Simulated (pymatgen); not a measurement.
# Telling a substance by its powder lines

The powder pattern below belongs to one of these crystals of the fluorite type: BaF₂ (a = 6.20 Å), CaF₂ (a = 5.46 Å) or SrF₂ (a = 5.80 Å). It was simulated for Ag Kα radiation (0.5609 Å). Which one?

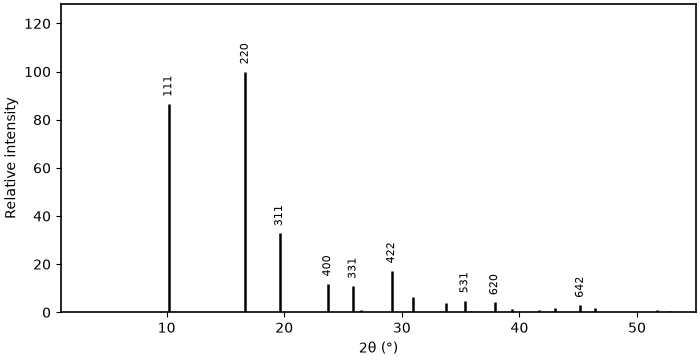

**Answer.** (311) stands at 2θ = 19.61°, so d = 0.5609 / (2 sin 9.805°) = 1.647 Å and a = d√11 = 5.46 Å. That is CaF₂.

The run (pymatgen, X-ray powder pattern, CaF2) took 1.4 s on 1 thread of Arm Neoverse V2, shared host.
